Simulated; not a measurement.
# The self-interstitial Al_i (6-fold void) in SrAl2S4 (Cccm) at charge +2

Aim: the structure, spin and electronic states of Al_i (6-fold void) in SrAl2S4 (Cccm) with charge +2. The model is a cell of 56 host atoms with 1 Al put in.

Main program and level: unnamed code; plane-wave PAW DFT, PBEsol; relaxation and single points of a defect supercell at fixed charge in a uniform background.

## (1) Starting point

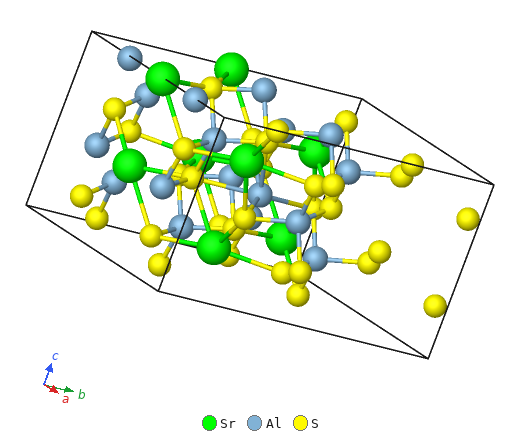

The starting structure, seen slightly off an axis (strontium green, aluminium light blue, sulfur yellow). Bonds to atoms that aren't drawn are left out.

The cell holds 57 atoms: 8 Sr, 17 Al and 32 S. Cell: a = 14.695 Å, b = 11.978 Å, c = 11.937 Å, α = 75.8°, β = 52.2°, γ = 52.0°. It derives from SrAl2S4 (space group Cccm). Nearest the centre at fractional (0.111, 0.111, 0.889): Al57 at 0.00 Å, S30 at 2.94 Å, S27 at 2.94 Å, Sr3 at 2.97 Å, Sr2 at 2.97 Å, S46 at 3.04 Å, S45 at 3.04 Å, S44 at 3.21 Å. The cell carries charge +2.

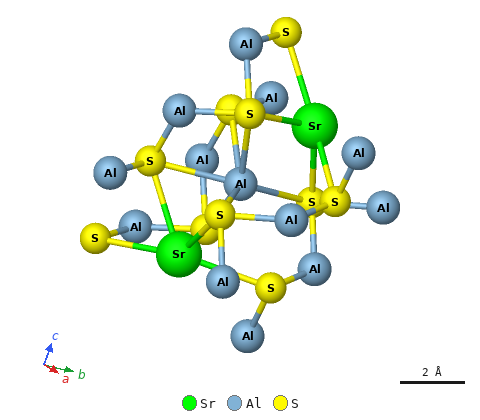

The atoms within 5 Å of the centre.

Screening for the image-charge correction: ε∞ = (5.15, 4.65, 4.64), ε0 = (9.32, 8.46, 7.92), from a response run on this crystal (DFPT, PBEsol) at that run's own cell.

The cell's shortest repeat is 11.8 Å.

Spin is on, and the cell's moment is fixed at 1 μB.

## (2) Relaxation, PBEsol

Each atom starts 0.05 Å or so off its site in a random direction: a symmetric start keeps its symmetry, and would miss off-centre moves and Jahn–Teller distortions. Forces are taken at one point at (¼, ¼, ¼). The cell holds 2 electrons fewer than the neutral one, with a uniform background that keeps it neutral on the whole. The electron count is odd, so at least one spin is unpaired; this run locks the moment at 1 μB.

Contents of qp2_M1.relax/input.yaml:

```yaml
crystal:
  lattice:
    - [0.0, 10.36681709, 10.41477452]
    - [5.91708563, 0.0, 10.41477452]
    - [5.91708563, 10.36681709, 0.0]
  atoms:
    - { symbol: Sr, position: [0.375, 0.875, 0.125] }
    - { symbol: Sr, position: [0.375, 0.875, 0.625] }
    - { symbol: Sr, position: [0.875, 0.375, 0.125] }
    - { symbol: Sr, position: [0.875, 0.375, 0.625] }
    - { symbol: Sr, position: [0.125, 0.625, 0.375] }
    - { symbol: Sr, position: [0.125, 0.625, 0.875] }
    - { symbol: Sr, position: [0.625, 0.125, 0.375] }
    - { symbol: Sr, position: [0.625, 0.125, 0.875] }
    - { symbol: Al, position: [0.11860939, 0.88139061, 0.11981368] }
    - { symbol: Al, position: [0.11860939, 0.88139061, 0.61981368] }
    - { symbol: Al, position: [0.61860939, 0.38139061, 0.11981368] }
    - { symbol: Al, position: [0.61860939, 0.38139061, 0.61981368] }
    - { symbol: Al, position: [0.38139061, 0.61860939, 0.38018632] }
    - { symbol: Al, position: [0.38139061, 0.61860939, 0.88018632] }
    - { symbol: Al, position: [0.88139061, 0.11860939, 0.38018632] }
    - { symbol: Al, position: [0.88139061, 0.11860939, 0.88018632] }
    - { symbol: Al, position: [0.36981368, 0.13018632, 0.36860939] }
    - { symbol: Al, position: [0.36981368, 0.13018632, 0.86860939] }
    - { symbol: Al, position: [0.86981368, 0.63018632, 0.36860939] }
    - { symbol: Al, position: [0.86981368, 0.63018632, 0.86860939] }
    - { symbol: Al, position: [0.13018632, 0.36981368, 0.13139061] }
    - { symbol: Al, position: [0.13018632, 0.36981368, 0.63139061] }
    - { symbol: Al, position: [0.63018632, 0.86981368, 0.13139061] }
    - { symbol: Al, position: [0.63018632, 0.86981368, 0.63139061] }
    - { symbol: S, position: [0.32363615, 0.67636385, 0.09106717] }
    - { symbol: S, position: [0.32363615, 0.67636385, 0.59106717] }
    - { symbol: S, position: [0.82363615, 0.17636385, 0.09106717] }
    - { symbol: S, position: [0.82363615, 0.17636385, 0.59106717] }
    - { symbol: S, position: [0.17636385, 0.82363615, 0.40893283] }
    - { symbol: S, position: [0.17636385, 0.82363615, 0.90893283] }
    - { symbol: S, position: [0.67636385, 0.32363615, 0.40893283] }
    - { symbol: S, position: [0.67636385, 0.32363615, 0.90893283] }
    - { symbol: S, position: [0.34106717, 0.15893283, 0.07363615] }
    - { symbol: S, position: [0.34106717, 0.15893283, 0.57363615] }
    - { symbol: S, position: [0.84106717, 0.65893283, 0.07363615] }
    - { symbol: S, position: [0.84106717, 0.65893283, 0.57363615] }
    - { symbol: S, position: [0.15893283, 0.34106717, 0.42636385] }
    - { symbol: S, position: [0.15893283, 0.34106717, 0.92636385] }
    - { symbol: S, position: [0.65893283, 0.84106717, 0.42636385] }
    - { symbol: S, position: [0.65893283, 0.84106717, 0.92636385] }
    - { symbol: S, position: [0.41743096, 0.91743096, 0.33256904] }
    - { symbol: S, position: [0.41743096, 0.91743096, 0.83256904] }
    - { symbol: S, position: [0.91743096, 0.41743096, 0.33256904] }
    - { symbol: S, position: [0.91743096, 0.41743096, 0.83256904] }
    - { symbol: S, position: [0.08256904, 0.08256904, 0.16743096] }
    - { symbol: S, position: [0.08256904, 0.08256904, 0.66743096] }
    - { symbol: S, position: [0.58256904, 0.58256904, 0.16743096] }
    - { symbol: S, position: [0.58256904, 0.58256904, 0.66743096] }
    - { symbol: S, position: [0.08256904, 0.58256904, 0.16743096] }
    - { symbol: S, position: [0.08256904, 0.58256904, 0.66743096] }
    - { symbol: S, position: [0.58256904, 0.08256904, 0.16743096] }
    - { symbol: S, position: [0.58256904, 0.08256904, 0.66743096] }
    - { symbol: S, position: [0.41743096, 0.41743096, 0.33256904] }
    - { symbol: S, position: [0.41743096, 0.41743096, 0.83256904] }
    - { symbol: S, position: [0.91743096, 0.91743096, 0.33256904] }
    - { symbol: S, position: [0.91743096, 0.91743096, 0.83256904] }
    - { symbol: Al, position: [0.110877, 0.110877, 0.889123] }
  host:
    repeats: [1, 1, 1]
    atoms:
      - { symbol: Sr, position: [0.375, 0.875, 0.125] }
      - { symbol: Sr, position: [0.375, 0.875, 0.625] }
      # ... 54 more atoms of the perfect host
total_charge: 2
basis:
  ecutwfc: 420
  xc_grid: 2
hamiltonian:
  xc: pbesol
kpoints:
  mp_grid: { grid: [1, 1, 1], shift: [0.25, 0.25, 0.25] }
magnetization:
  spin_polarized: true
  initial_magnetization: 1
  spin_locking: { lock_magnetization: hard }
scf:
  occupations: { method: fixed }
  max_iter: 80
output:
  forces: true
  charged_corrections:
    epsilon: [5.15, 4.65, 4.64]
    static_epsilon: [9.32, 8.46, 7.92]
    defect_position: [0.110877, 0.110877, 0.889123]
relax:
  f_tol: 0.02
  max_steps: 80
  random_displacement: { amplitude: 0.05, seed: 4303 }
checkpoint:
  write: "../qp2_M1.relax.run"
  compress: false
  write_wavefunctions: true
  write_every: 100000
```

On the command line:

```console
$ dft run input.yaml --threads 4 --pin off --max-ram 7536MiB --backend cpu --events-out ev --progress --plain --runs-dir out
```

Numbers of over 12 decimals in the logs are rounded to 6 here.

The log of the run:

```text
[... repeated set-up lines and file paths are left out, and long positions are rounded to six places ...]
Engine: dft, x86_64-unknown-linux-gnu
Pseudopotentials: kind: paw
Pseudopotential: Sr, paw, valence charge 10, recommended cutoff 420 eV (normal), Sr.paw
Pseudopotential: Al, paw, valence charge 3, recommended cutoff 420 eV (normal), Al.paw
Pseudopotential: S, paw, valence charge 6, recommended cutoff 420 eV (normal), S.paw
Functional definition: PBEsol
  exchange = pbesol_x
  correlation = pbesol_c
Crystal: 57 atoms, lattice volume = 1277.713 Å³
Basis set: ecut = 420 eV, 24919 PW (Γ), exchange–correlation on 200×162×160 points (8 copies of the dense FFT grid, shifted against one another)
Bands: 218, of which v1, the nominal top of the filled ones, is band 161 counted from 1 (160 counted from 0)
Symmetry: 1 space group operations
k-points: 1
Non-local potential: Sr, projectors of the file, l = 0: 3, l = 1: 2, l = 2: 2
Non-local potential: Al, projectors of the file, l = 0: 2, l = 1: 2, l = 2: 1
Non-local potential: S, projectors of the file, l = 0: 2, l = 1: 2, l = 2: 2
PAW form: soft (Blöchl's): semilocal exchange-correlation on the pseudo side does not see the compensation charge
PAW frozen core: Sr, regenerated for the run's functional, and the local potential with it (the file was generated under x = pbe(κ = 0.804, μ = 0.219515), c = pbe(β = 0.066725))
PAW frozen core: Al, regenerated for the run's functional, and the local potential with it (the file was generated under x = pbe(κ = 0.804, μ = 0.219515), c = pbe(β = 0.066725))
PAW frozen core: S, regenerated for the run's functional, and the local potential with it (the file was generated under x = pbe(κ = 0.804, μ = 0.219515), c = pbe(β = 0.066725))
PAW one-centre angular grid: Sr, 110 points (default); XC on 64 Gauss nodes
PAW one-centre angular grid: Al, 110 points (default); XC on 64 Gauss nodes
PAW one-centre angular grid: S, 110 points (default); XC on 64 Gauss nodes
Initial density: superposition of atomic densities (chi_scale 0.1, normalization cell, long waves kept (reshape's long-wave potential 0.06 eV rms))
Starting moments: Σ|m| = 1 μB on 57 of 57 sites
Initial wavefunctions: pseudopotential atomic-orbital guess
Functional: x = pbesol(κ = 0.804, μ = 0.123457), c = pbesol(β = 0.046)
SCF iter   1: F=—  HF=-65276.498766 eV  |F-HF|=—  |Δ(HF+E_count)|=         —  Δρ=1.98e-2 (↑1.94e-2 ↓1.98e-2)  dr2=3.53e1  dr2_m=2.28e-2  M=1.000 μB ∫|m|=1.007 μB  β_m=0.30  ethr=3.10e-3  ⟨swp⟩=8.0  Hψ=1554  notcnv=0  defer=110
preconditioner: auto → Resta (q_TF=auto, 2.167 Å⁻¹)  ε∞=4.0  [insulator: Δε(μ)=0.304 eV  Ē_g=9.558 eV  n_scr=192 (ndim 8)  ℏωp=16.7 eV  f_vac=0.000  ε∞_Penn≈4.0]
spin=Collinear: Resta preconditioning applied to the charge; magnetization (m = ρ↑ − ρ↓) channel mixes plain (no charge-response kernel on spin).
SCF iter   2: F=—  HF=-65269.648960 eV  |F-HF|=—  |Δ(HF+E_count)|=    6.85e0  Δρ=1.40e-2 (↑1.37e-2 ↓1.40e-2)  dr2=1.80e1  dr2_m=9.89e-3  M=1.000 μB ∫|m|=1.009 μB  β_m=0.65  ethr=3.10e-3  ⟨swp⟩=5.0  Hψ=792  notcnv=0  defer=111
SCF iter   3: F=—  HF=-65262.748401 eV  |F-HF|=—  |Δ(HF+E_count)|=    6.90e0  Δρ=2.40e-3 (↑2.40e-3 ↓2.40e-3)  dr2=3.47e-1  dr2_m=6.18e-4  M=1.000 μB ∫|m|=1.034 μB  β_m=0.82  ethr=3.10e-3  ⟨swp⟩=4.5  Hψ=679  notcnv=0  defer=110
SCF iter   4: F=—  HF=-65262.794257 eV  |F-HF|=—  |Δ(HF+E_count)|=   4.59e-2  Δρ=6.17e-4 (↑6.07e-4 ↓6.17e-4)  dr2=3.39e-2  dr2_m=8.00e-5  M=1.000 μB ∫|m|=1.043 μB  β_m=0.85  ethr=1.08e-4  ⟨swp⟩=3.5  Hψ=801  notcnv=0  defer=110
SCF iter   5: F=—  HF=-65262.807765 eV  |F-HF|=—  |Δ(HF+E_count)|=   1.35e-2  Δρ=2.10e-4 (↑1.99e-4 ↓2.10e-4)  dr2=5.31e-3  dr2_m=9.12e-6  M=1.000 μB ∫|m|=1.045 μB  β_m=0.93  ethr=1.05e-5  ⟨swp⟩=3.0  Hψ=552  notcnv=0  defer=111
SCF iter   6: F=—  HF=-65262.815939 eV  |F-HF|=—  |Δ(HF+E_count)|=   8.17e-3  Δρ=9.61e-5 (↑8.48e-5 ↓9.61e-5)  dr2=1.22e-3  dr2_m=2.65e-6  M=1.000 μB ∫|m|=1.045 μB  β_m=0.96  ethr=1.65e-6  ⟨swp⟩=2.0  Hψ=594  notcnv=0  defer=111
SCF iter   7: F=—  HF=-65262.817709 eV  |F-HF|=—  |Δ(HF+E_count)|=   1.77e-3  Δρ=4.45e-5 (↑3.29e-5 ↓4.45e-5)  dr2=1.83e-4  dr2_m=1.68e-6  M=1.000 μB ∫|m|=1.046 μB  β_m=0.98  ethr=3.80e-7  ⟨swp⟩=2.0  Hψ=618  notcnv=0  defer=111
SCF iter   8: F=—  HF=-65262.817968 eV  |F-HF|=—  |Δ(HF+E_count)|=   2.60e-4  Δρ=2.46e-5 (↑1.41e-5 ↓2.46e-5)  dr2=4.94e-5  dr2_m=7.74e-7  M=1.000 μB ∫|m|=1.046 μB  β_m=0.91  ethr=5.71e-8  ⟨swp⟩=2.0  Hψ=576  notcnv=0  defer=111
SCF iter   9: F=—  HF=-65262.817989 eV  |F-HF|=—  |Δ(HF+E_count)|=   2.07e-5  Δρ=1.09e-5 (↑4.96e-6 ↓1.09e-5)  dr2=1.14e-5  dr2_m=2.53e-7  M=1.000 μB ∫|m|=1.045 μB  β_m=0.83  ethr=1.54e-8  ⟨swp⟩=2.0  Hψ=511  notcnv=0  defer=111
SCF iter  10: F=-65262.817992 eV  HF=-65262.817992 eV  |F-HF|=1.69e-7  |Δ(HF+E_count)|=   2.53e-6  Δρ=2.56e-6 (↑2.11e-6 ↓2.56e-6)  dr2=6.06e-7  dr2_m=3.80e-9  M=1.000 μB ∫|m|=1.045 μB  ethr=3.12e-9  ⟨swp⟩=3.0  Hψ=1078  notcnv=0
SCF 1 converged in 10 iterations: F = -65262.817992 eV  dr2 = 6.06e-7
  greatest PAW one-centre occupation: 0.986 electrons in one spin orbital (limit 2), on the Sr atom at site 6 (counted from 0), in its partial waves of l = 0
relax step   1: F+E_penalty+E_count = -65262.81799185 eV  Δ(F+E_penalty+E_count) = +0.000e0 eV  max|allowed force component| = 1.908e0 eV/Å  Δτ_max = 0.0000 Å  (10 SCF iters, dr2 threshold 1.00e-5 eV, accepted)
[... the SCF cycles and remarks between the steps are left out from here to the last step ...]
relax step   2: F+E_penalty+E_count = -65264.12297467 eV  Δ(F+E_penalty+E_count) = -1.305e0 eV  max|allowed force component| = 8.854e-1 eV/Å  Δτ_max = 0.1962 Å  (6 SCF iters, dr2 threshold 1.00e-4 eV, accepted)
relax step   3: F+E_penalty+E_count = -65264.81408987 eV  Δ(F+E_penalty+E_count) = -6.911e-1 eV  max|allowed force component| = 5.488e-1 eV/Å  Δτ_max = 0.1959 Å  (6 SCF iters, dr2 threshold 4.90e-5 eV, accepted)
relax step   4: F+E_penalty+E_count = -65264.98316791 eV  Δ(F+E_penalty+E_count) = -1.691e-1 eV  max|allowed force component| = 3.611e-1 eV/Å  Δτ_max = 0.1955 Å  (6 SCF iters, dr2 threshold 6.48e-5 eV, accepted)
relax step   5: F+E_penalty+E_count = -65265.09503047 eV  Δ(F+E_penalty+E_count) = -1.119e-1 eV  max|allowed force component| = 1.829e-1 eV/Å  Δτ_max = 0.1938 Å  (6 SCF iters, dr2 threshold 5.01e-5 eV, accepted)
relax step   6: F+E_penalty+E_count = -65265.11841345 eV  Δ(F+E_penalty+E_count) = -2.338e-2 eV  max|allowed force component| = 1.642e-1 eV/Å  Δτ_max = 0.2000 Å  (7 SCF iters, dr2 threshold 8.57e-6 eV, accepted)
relax step   7: F+E_penalty+E_count = -65265.17033265 eV  Δ(F+E_penalty+E_count) = -5.192e-2 eV  max|allowed force component| = 5.817e-2 eV/Å  Δτ_max = 0.0674 Å  (5 SCF iters, dr2 threshold 6.91e-6 eV, accepted)
relax step   8: F+E_penalty+E_count = -65265.16606271 eV  Δ(F+E_penalty+E_count) = +4.270e-3 eV  max|allowed force component| = 5.324e-2 eV/Å  Δτ_max = 0.1104 Å  (7 SCF iters, dr2 threshold 4.25e-7 eV, rejected (line search))
relax step   9: F+E_penalty+E_count = -65265.17249623 eV  Δ(F+E_penalty+E_count) = -2.164e-3 eV  max|allowed force component| = 3.816e-2 eV/Å  Δτ_max = 0.0192 Å  (7 SCF iters, accepted)
SCF iter   1: F=—  HF=-65265.173168 eV  |F-HF|=—  |Δ(HF+E_count)|=         —  Δρ=1.85e-4 (↑1.81e-4 ↓1.85e-4)  dr2=2.75e-3  dr2_m=1.21e-5  M=1.000 μB ∫|m|=1.046 μB  β_m=0.30  ethr=6.51e-6  ⟨swp⟩=6.0  Hψ=822  notcnv=0  defer=111
SCF iter   2: F=—  HF=-65265.172817 eV  |F-HF|=—  |Δ(HF+E_count)|=   3.51e-4  Δρ=1.30e-4 (↑1.27e-4 ↓1.30e-4)  dr2=1.20e-3  dr2_m=5.90e-6  M=1.000 μB ∫|m|=1.046 μB  β_m=0.60  ethr=8.57e-7  ⟨swp⟩=1.5  Hψ=453  notcnv=0  defer=111
SCF iter   3: F=—  HF=-65265.172531 eV  |F-HF|=—  |Δ(HF+E_count)|=   2.86e-4  Δρ=2.54e-5 (↑2.49e-5 ↓2.54e-5)  dr2=2.85e-5  dr2_m=2.43e-7  M=1.000 μB ∫|m|=1.046 μB  β_m=0.69  ethr=3.75e-7  ⟨swp⟩=2.0  Hψ=638  notcnv=0  defer=111
SCF iter   4: F=—  HF=-65265.173582 eV  |F-HF|=—  |Δ(HF+E_count)|=   1.05e-3  Δρ=6.60e-6 (↑6.45e-6 ↓6.60e-6)  dr2=2.73e-6  dr2_m=3.88e-8  M=1.000 μB ∫|m|=1.046 μB  β_m=0.74  ethr=8.86e-9  ⟨swp⟩=2.0  Hψ=647  notcnv=0  defer=109
SCF iter   5: F=—  HF=-65265.173582 eV  |F-HF|=—  |Δ(HF+E_count)|=   5.46e-7  Δρ=1.90e-6 (↑1.90e-6 ↓1.78e-6)  dr2=2.18e-7  dr2_m=4.62e-9  M=1.000 μB ∫|m|=1.046 μB  β_m=0.86  ethr=8.51e-10  ⟨swp⟩=2.0  Hψ=525  notcnv=0  defer=109
SCF iter   6: F=-65265.173582 eV  HF=-65265.173582 eV  |F-HF|=9.47e-9  |Δ(HF+E_count)|=   1.45e-7  Δρ=6.26e-7 (↑6.26e-7 ↓6.09e-7)  dr2=3.46e-8  dr2_m=2.48e-10  M=1.000 μB ∫|m|=1.046 μB  ethr=3.12e-11  ⟨swp⟩=4.5  Hψ=1390  notcnv=0
SCF 10 converged in 6 iterations: F = -65265.173582 eV  dr2 = 3.46e-8
relax step  10: F+E_penalty+E_count = -65265.17358239 eV  Δ(F+E_penalty+E_count) = -1.086e-3 eV  max|allowed force component| = 1.500e-2 eV/Å  Δτ_max = 0.0181 Å  (6 SCF iters, accepted)
NSCF: frozen V_eff on 1 k-points
the band table was solved once a step of the walk had ended and its energy, with any forces and stress, was formed, with the checks that follow a solve (2422 applications of the Hamiltonian). They found nothing against the state; [...]
SCF converged after 6 iterations
Stability checked in part: among states of this total moment the steps that led to this state did not find it unstable. No probe was made; neither looks for a lower state of another moment (fixed_total_moment; see scf.lower_state_search)
Magnetization: 1.0000 μB (161.0000 up, 160.0000 down)
Absolute magnetization: 1.0462 μB (∫|ρ↑−ρ↓|, with the PAW one-centre terms)
Spin contamination: 0.0029 ħ² per cell (⟨S²⟩ above its minimum at these occupations)
Per-site moments (μB) at R_I (Å): [(0.000450729, 1.245607), (0.00465683, 1.213072), (0.00442167, 1.211327), [... 54 left out ...]
Free energy (F): -65265.173582 eV
Harris-Foulkes:  -65265.173582 eV  (|F-HF|=9.47e-9)
Internal energy: -65265.173582 eV  (E = F + TS)
E sigma→0 (E₀):  -65265.173582 eV
Fermi energy:    5.630143 (↑ 5.630143, ↓ 4.582860) eV
--- Per-component energies (eV) ---
  E_band       = -938.419228
  E_kinetic    = 5780.997001
  E_local      = -10136.377265  (includes V_loc(G=0)·N_el)
  E_nonlocal   = 2709.223818
  E_hartree    = 2925.387010
  E_xc         = -5122.433087
  E_vxc        = -4588.472310  (∫ρ·V_xc dr)
  E_paw        = -47580.626673  (= ΣΔE_a)
  E_vpaw       = -554.565180  (= ΣTr[D̂ρ^β])
  E_aug_tail   = -0.000001  (compensation charges beyond the density's cutoff)
  E_ewald      = -13844.726905
  E_core_change = 3.382520  (= ΣΔE_core)
  E_smearing   = -0.000000  (= −TS)
  E_closure    = 0.000000  (closes the sum)
  E_deformation_potential = 24.966426  (in the stress; not in F)
  Σ components = -65265.173582   (vs F -65265.173582, Δ=0.00e0)
--- Forces (eV/Å), atoms counted from 1 ---
  atom   1  Sr     0.00235524     0.01052359     0.00474251
  atom   2  Sr     0.00012199     0.00095597     0.00501448
  atom   3  Sr     0.00021902    -0.00232492     0.00046288
  [... 12 atoms left out ...]
  atom  16  Al    -0.00818692     0.00165632     0.00414222
  [... 10 atoms left out ...]
  atom  27  S      0.00722980     0.00166779    -0.00127554
  [... 2 atoms left out ...]
  atom  30  S      0.00395844    -0.00495749     0.00093229
  [... 11 atoms left out ...]
  atom  42  S      0.00229400     0.00531431    -0.00195238
  [... 1 atom left out ...]
  atom  44  S     -0.00358438    -0.00558860     0.00097545
  atom  45  S     -0.00010646     0.00280230    -0.00585167
  atom  46  S      0.00560384    -0.00236332    -0.01297338
  [... 10 atoms left out ...]
  atom  57  Al    -0.00553299    -0.00381612     0.00338565
  max |Σ_I F_I| component: 2.73e-5 eV/Å
--- Charged-cell corrections in eV (Makov–Payne, q = +2.000 e, ε = [9.320, 8.460, 7.920]) ---
  F (periodic)     = -65265.173582  (uncorrected; the corrections below are reported, never added to it)
  E_corr1          = +0.892876  (monopole, q²α_M/2ε̄L, of the cell on which ε is isotropic)
  F Makov-Payne    = -65264.280706  (F + E_corr1; no measured alignment; for a localised charge, not one spread in a band: unchecked)
  no potential alignment in this run, which stands beside a crystal: run the host's input off dft write-host-input, and read the two finished runs by dft place-levels (neither reads a slab, a wire or a sheet, whose cell leaves a vacuum)
--- Band table (eV) ---
  k-point 0 ↑: bands = ["-28.8451", "-28.8391", "-28.8311", "-28.8240", [... 210 left out ...] "10.8059", "10.8506", "10.8980", "10.9678"]
  k-point 0 ↓: bands = ["-28.8448", "-28.8364", "-28.8307", "-28.8212", [... 210 left out ...] "10.8280", "10.8698", "10.9101", "10.9806"]
--- Relaxed structure (10 steps of the walk, 9 accepted, 0 SCFs on fresh bases) ---
  F+E_penalty+E_count = -65265.17358239 eV   max|allowed force component| = 1.500e-2 eV/Å
  atoms:
    - { symbol: Sr, position: [0.378785, 0.876561, 0.118048] }
    - { symbol: Sr, position: [0.405442, 0.857271, 0.593860] }
    - { symbol: Sr, position: [0.854701, 0.408729, 0.144577] }
    [... 12 atoms left out ...]
    - { symbol: Al, position: [0.868087, 0.117354, 0.881058] }
    [... 10 atoms left out ...]
    - { symbol: S, position: [0.827826, 0.169482, 0.085851] }
    [... 2 atoms left out ...]
    - { symbol: S, position: [0.169088, 0.827753, 0.917799] }
    [... 11 atoms left out ...]
    - { symbol: S, position: [0.412087, 0.921195, 0.828359] }
    [... 1 atom left out ...]
    - { symbol: S, position: [0.918502, 0.414811, 0.839715] }
    - { symbol: S, position: [0.077274, 0.082530, 0.145827] }
    - { symbol: S, position: [0.082847, 0.078071, 0.692280] }
    [... 10 atoms left out ...]
    - { symbol: Al, position: [0.076455, 0.075885, 0.927218] }
```

The job ended after 96 s (4 threads of Intel Xeon 6975P-C (Granite Rapids), shared host; peak memory 3.2 GiB).

(Continued in part 2 of 2.)

[Logs are printed without paths, hosts, clocks, repeated set-up lines and the standing remarks that a program may print on its own settings, such as how far it seeks lower states.]

[Hosts, paths, dates, database ids (printed as entryN), source tags and the programs' standing remarks are cut or masked in the printed files.]

[A defect's name tells the site on which it was built; relaxed atoms can leave that site.]

[For some hosts the program warned that the k-mesh of the response run may be too coarse for force constants and the static dielectric constant; such warnings are not shown here.]
